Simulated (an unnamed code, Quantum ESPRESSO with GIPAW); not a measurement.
**Solid-state NMR of KF by GIPAW**

Aim: the magnetic shielding of every site in KF.

Program: Quantum ESPRESSO with GIPAW 8.0dev (patched build). Level of theory: DFT, PBE, plane-wave PAW (pslibrary 1.0.0 recipes), scalar-relativistic, GIPAW; a patched development version of the program. Results are calculated unless marked as measured.

## Step 1: Starting point

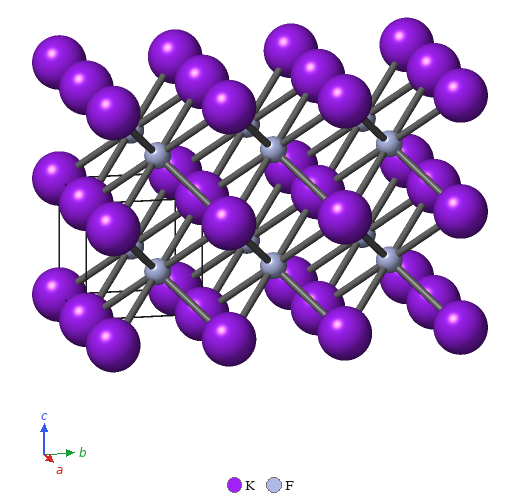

The cell as given, slightly off an axis (potassium purple, fluorine light blue). 2×3×2 cells are drawn. Some periodic images of atoms are drawn too.

The cell is a computed entry of the Materials Project; it need not be the form that is stable at ambient conditions.

## Step 2: Ground state

First the ground state. The response equations take the occupied wavefunctions as exact, so conv_thr is set much tighter than for an energy. No empty states are asked for: the response is solved without them. The mesh has a spacing of 0.39 Å⁻¹ at most. The PAW files were made with ld1.x from the pslibrary 1.0.0 recipes, with GIPAW reconstruction switched on.

Input file scf.in:

```
&control
  calculation = 'scf'
  prefix = 'x'
  outdir = './tmp/'
  pseudo_dir = './'
/
&system
  ibrav = 0
  nat = 2
  ntyp = 2
  ecutwfc = 55
  ecutrho = 330
  nbnd = 8
/
&electrons
  conv_thr = 1.0d-10
  mixing_beta = 0.7
  electron_maxstep = 100
/
ATOMIC_SPECIES
  K 39.098 K.pbe-spn-kjpaw_psl.1.0.0-gipaw.UPF
  F 18.998 F.pbe-n-kjpaw_psl.1.0.0-gipaw.UPF
CELL_PARAMETERS angstrom
  3.25895500 0.00000000 0.00000000
  0.00000000 3.25895500 0.00000000
  0.00000000 0.00000000 3.25895500
ATOMIC_POSITIONS crystal
  K 0.00000000 0.00000000 0.00000000
  F 0.50000000 0.50000000 0.50000000
K_POINTS automatic
  5 5 5 1 1 1
```

Run with:

```
mpirun -np 2 pw.x -nk 2 -in scf.in > scf.out
```

The program printed:

```text
using ibrav=0 with symmetry is DISCOURAGED, use correct ibrav instead

     bravais-lattice index     =            0
     lattice parameter (alat)  =       6.1585  a.u.
     unit-cell volume          =     233.5779 (a.u.)^3
     number of atoms/cell      =            2
     number of atomic types    =            2
     number of electrons       =        16.00
     number of Kohn-Sham states=            8
     kinetic-energy cutoff     =      55.0000  Ry
     charge density cutoff     =     330.0000  Ry
     scf convergence threshold =      1.0E-10
     mixing beta               =       0.7000
     number of iterations used =            8  plain     mixing
     Exchange-correlation= SLA-PW-PBX-PBC
                           (   1   4   3   4   0   0   0)
[...]
K                 9.00    39.09800     K ( 1.00)
     F                 7.00    18.99800     F ( 1.00)

     48 Sym. Ops., with inversion, found
[...]
number of k points=    10
[...]
Dense  grid:    23703 G-vectors     FFT dimensions: (  36,  36,  36)

     Smooth grid:    12965 G-vectors     FFT dimensions: (  30,  30,  30)

     Check: negative core charge=   -0.000003

     Initial potential from superposition of free atoms

     starting charge      15.9812, renormalised to      16.0000
     Starting wfcs are   12 randomized atomic wfcs

     Self-consistent Calculation

     iteration #  1     ecut=    55.00 Ry     beta= 0.70
     Davidson diagonalization with overlap
     ethr =  1.00E-02,  avg # of iterations =  1.1

     total energy              =    -172.45615552 Ry
     estimated scf accuracy    <       0.28587530 Ry

     iteration #  2     ecut=    55.00 Ry     beta= 0.70
     Davidson diagonalization with overlap
     ethr =  1.79E-03,  avg # of iterations =  3.5

     total energy              =    -172.50266036 Ry
     estimated scf accuracy    <       0.48001284 Ry

     iteration #  3     ecut=    55.00 Ry     beta= 0.70
     Davidson diagonalization with overlap
     ethr =  1.79E-03,  avg # of iterations =  2.2

     total energy              =    -172.59922845 Ry
     estimated scf accuracy    <       0.00152892 Ry

[...]
total energy              =    -172.60115447 Ry
[...]
iteration # 15     ecut=    55.00 Ry     beta= 0.70
     Davidson diagonalization with overlap
     ethr =  5.08E-11,  avg # of iterations =  2.1

     total energy              =    -172.60115447 Ry
     estimated scf accuracy    <          2.6E-10 Ry

     iteration # 16     ecut=    55.00 Ry     beta= 0.70
     Davidson diagonalization with overlap
     ethr =  1.64E-12,  avg # of iterations =  3.6

     End of self-consistent calculation
     [one-electron energies left out]

!    total energy              =    -172.60115447 Ry
     total all-electron energy =     -1404.252583 Ry
     estimated scf accuracy    <          2.5E-11 Ry

     The total energy is the sum of the following terms:
     one-electron contribution =     -34.91701614 Ry
     hartree contribution      =      26.18935150 Ry
     xc contribution           =     -20.98004213 Ry
     ewald contribution        =     -76.29944504 Ry
     one-center paw contrib.   =     -66.59400266 Ry

     convergence has been achieved in  16 iterations
[...]
JOB DONE.
```

Wall time 6.2 s (2 MPI ranks of Arm Neoverse V2, shared host); peak memory 0.26 GiB.

It converged in 16 cycles to an estimated accuracy of 3e-11 Ry, on 10 irreducible k-points.

## Step 3: Shieldings

The job finds the current that a weak uniform field induces (applied as a long wave, q_gipaw) and the field that this current makes at each nucleus. On atoms with p or d valence electrons much of the paramagnetic part arises close to the nucleus, where the PAW partial waves rebuild the true states. pawproj makes the reconstruction use the PAW data sets' own projectors.

Input file nmr.in:

```
&inputgipaw
  job = 'nmr'
  prefix = 'x'
  tmp_dir = './tmp/'
  restart_mode = 'from_scratch'
  verbosity = 'low'
  q_gipaw = 0.01
  spline_ps = .true.
  conv_threshold = 1.0d-14
  use_nmr_macroscopic_shape = .true.
  pawproj(1) = .true.
  pawproj(2) = .true.
/
```

Run with:

```
mpirun -np 2 gipaw.x -nk 2 -in nmr.in > nmr.out
```

The program printed:

```text
[banner, memory and clock lines left out]
[a note of our patched build left out]

     Parallelizing q-star over 1 images

     IMPORTANT: XC functional enforced from input :
     Exchange-correlation= PBE
                           (   1   4   3   4   0   0   0)
     Any further DFT definition will be discarded
     Please, verify this is what you really want

     Check: negative core charge=   -0.000003
[...]
projs nearly linearly dependent: l=0  n1,n2= 1, 2  s=  0.99585241
[...]
alpha_pv=     53.7254 eV

     spline_ps is .false., expect some extrapolation errors

     q-space interpolation up to    66.00 Rydberg

     GIPAW job: nmr
     NMR macroscopic correction: yes
             0.6667          0.0000          0.0000
             0.0000          0.6667          0.0000
             0.0000          0.0000          0.6667
[...]
Computing the magnetic susceptibility     isolve=0    ethr=  0.1000E-13
     Starting from scratch
     k-point #    1 of     5      pool #  1    cpu time:       1.1
[...]
End of magnetic susceptibility calculation

     f-sum rule (1st term):
           -15.3463          0.0000          0.0000
             0.0000        -15.3463          0.0000
             0.0000          0.0000        -15.3463

     f-sum rule (2nd term):
            -0.4645          0.0000          0.0000
             0.0000         -0.4645          0.0000
             0.0000          0.0000         -0.4645

     f-sum rule (should be   -15.8070):
           -15.8109          0.0000          0.0000
             0.0000        -15.8109          0.0000
             0.0000          0.0000        -15.8109

[... susceptibilities left out ...]
     Contributions to the NMR chemical shifts: -------------------------------

     Macroscopic shape contribution in ppm:                    9.19
             9.1862         -0.0000         -0.0000
            -0.0000          9.1862         -0.0000
            -0.0000         -0.0000          9.1862

     Core contribution in ppm:

     Atom  1  K   pos: (  0.000000  0.000000  0.000000)  core sigma:        1193.41
     Atom  2  F   pos: (  0.500000  0.500000  0.500000)  core sigma:         306.42

     Bare contribution in ppm:

     Atom  1  K   pos: (  0.000000  0.000000  0.000000)  bare sigma:         118.89
[...]
Atom  2  F   pos: (  0.500000  0.500000  0.500000)  bare sigma:          87.61
[...]
Diamagnetic contribution in ppm:

     Atom  1  K   pos: (  0.000000  0.000000  0.000000)  dia sigma:          -4.07
[...]
Atom  2  F   pos: (  0.500000  0.500000  0.500000)  dia sigma:          42.77
[...]
Paramagnetic contribution in ppm:

     Atom  1  K   pos: (  0.000000  0.000000  0.000000)  para sigma:        -224.83
[...]
Atom  2  F   pos: (  0.500000  0.500000  0.500000)  para sigma:         164.91
[...]
Paramagnetic US occ-occ contribution in ppm:

     Atom  1  K   pos: (  0.000000  0.000000  0.000000)  para_oo sigma:          -0.95
[...]
Atom  2  F   pos: (  0.500000  0.500000  0.500000)  para_oo sigma:           0.66
[...]
Paramagnetic US L_R Q_R contribution in ppm:

     Atom  1  K   pos: (  0.000000  0.000000  0.000000)  para_lq sigma:         104.97
[...]
Atom  2  F   pos: (  0.500000  0.500000  0.500000)  para_lq sigma:        -317.23
[...]
Total NMR chemical shifts in ppm: ---------------------------------------
     (adopting the Simpson convention for anisotropy and asymmetry)-----------

     Atom  1  K   pos: (  0.000000  0.000000  0.000000)  Total sigma:        1196.61
          1196.6075          0.0000          0.0000
             0.0000       1196.6075          0.0000
             0.0000          0.0000       1196.6075

     K       1    anisotropy:      0.00    eta:    0.0000
[...]
Atom  2  F   pos: (  0.500000  0.500000  0.500000)  Total sigma:         294.33
           294.3267          0.0000          0.0000
             0.0000        294.3267         -0.0000
             0.0000          0.0000        294.3267

     F       2    anisotropy:     -0.00    eta:    0.0000
[...]
```

The job ended after 18 s (2 MPI ranks; peak memory 0.16 GiB).

The f-sum rule is met to 0.0039 of 15.8 (0.02 %). Converged shieldings require that this miss be small, but a small miss does not prove them.

From the symmetric part of each tensor, with principal values σ11 ≤ σ22 ≤ σ33: σ_iso is their mean, the span is σ33 − σ11 and the skew 3(σ_iso − σ22)/span. (gipaw.x prints an anisotropy in another convention.)

| site | atom no. | atoms in cell | σ_iso (ppm) | span (ppm) | skew |
| --- | --- | --- | --- | --- | --- |
| K | 1 | 1 | 1187.4 | 0.0 | - |
| F | 2 | 1 | 285.1 | 0.0 | - |

The printed totals hold a macroscopic shape term of 9.2 ppm, which is taken off the shieldings here and below (some reference lines add a sphere's term back, as they say). It is the term of a spherical sample, from the valence susceptibility, a rough estimate, since the susceptibility converges slowly and lacks part of the PAW terms. Differences within the crystal don't depend on it, but shieldings of different compounds can't be compared to better than a few ppm without it.

K and F sit on cubic site symmetry, where the tensor must be isotropic.

The quadrupolar nuclei (39K) sit on sites where the field gradient vanishes by symmetry, so they have no quadrupolar coupling.

## Step 4: NMR parameters by site

Spectra are read against a reference compound, and shifts rise as shieldings fall. A slope other than one corrects for the functional's tendency to overstate or understate differences of shielding.

Shifts follow from reference lines fitted to measured solids with this functional and these files. 19F: δ = (120.8 − σ) / 1.162, zero at CFCl3, fitted to 6 measured values, from BaF2, CdF2, LiF, MgF2, NaF and ZnF2, with a scatter of 4.6 ppm r.m.s. (this compound left out) (CaF2 fall off this line, as semilocal functionals put their cations' empty d or f shells too low, and are left out), on σ without the shape term. Kinds of site that fitted badly were split off after the misses were seen, so the scatter is that of the points kept.

Covalently bonded atoms count as neighbours within 1.18 times the sum of their radii. Otherwise a cation's neighbours lie within 1.2 times its shortest bond (1.3 for large cations, each anion's radius taken off where they differ), and an anion's are the cations that count it.

| site | atom no. | atoms in cell | surroundings | bonds (Å) | δ_iso (ppm) |
| --- | --- | --- | --- | --- | --- |
| K | 1 | 1 | KF8 | 2.822 | - |
| F | 2 | 1 | bound to K8 | 2.822 | -141.4 |

Simulated spectrum, 19F MAS at 40 kHz, 9.4 T (376.7 MHz), lines broadened by 2 ppm; rigid lattice, with dipolar and J couplings left out: a single narrow line at -141.4 ppm.

## Step 5: Other settings and structures

Each row names what was changed: the other centring of the mesh tests the sampling; another mesh tests the sampling of the zone; another cutoff tests the basis; another cell volume at fixed fractional coordinates shows the pull of bond length.

Changes of σ_iso (ppm) against the run above (PBE, cutoffs 55 and 330 Ry, mesh 5×5×5, 48 s). Times are CPU times of pw.x and gipaw.x together, on 2 MPI ranks of Arm Neoverse V2, shared host; on a shared host they are rough. A run is marked as doubtful where the f-sum miss passes 0.015 electrons, or that much for each three atoms in larger cells (with Tl, Pb, Hg, Bi or Sn a third of that, or a mesh spacing over 0.26 Å⁻¹), or where the susceptibility is unphysically large.

| run | CPU time | f-sum miss | K | F |
| --- | --- | --- | --- | --- |
| mesh through Γ | 51 s | 0.0045 | -0.4 | -1.0 |
| mesh 7×7×7 | 81 s | 0.0042 | -0.2 | -0.4 |
| cutoffs 35 and 320 Ry (marked) | 26 s | 0.045 | -4.0 | +3.6 |
| volume × 0.960 | 46 s | 0.0038 | -9.0 | -8.0 |

The largest move is -9.0 ppm, on K, from volume × 0.960.

## Step 6: Summary of results

```
19F shift                        : -141.4 ppm
39K shielding without shape term : 1187.4 ppm
```

19F has one site (bound to K8), with isotropic shift -141.4 ppm. Going to mesh 7×7×7 changes no isotropic shielding by more than 0.45 ppm, so the main run is converged in that respect. A higher cutoff was not carried through on these files. This build of gipaw.x prints that it is not audited and that its numbers are no references by themselves. It also reports spline_ps as false although the input sets it; why was not traced.

[Banner, clock, file and message-heading lines were taken out of the pw.x and gipaw.x logs.]

[Logs are printed without paths, hosts, clocks, repeated set-up lines and the standing remarks that a program may print on its own settings, such as how far it seeks lower states.]

[Hosts, paths, dates, database ids (printed as entryN), source tags and the programs' standing remarks are cut or masked in the printed files.]

[Where no reference line passes its bar on scatter, no shift is given, so a measured shift of this compound may stand uncompared.]
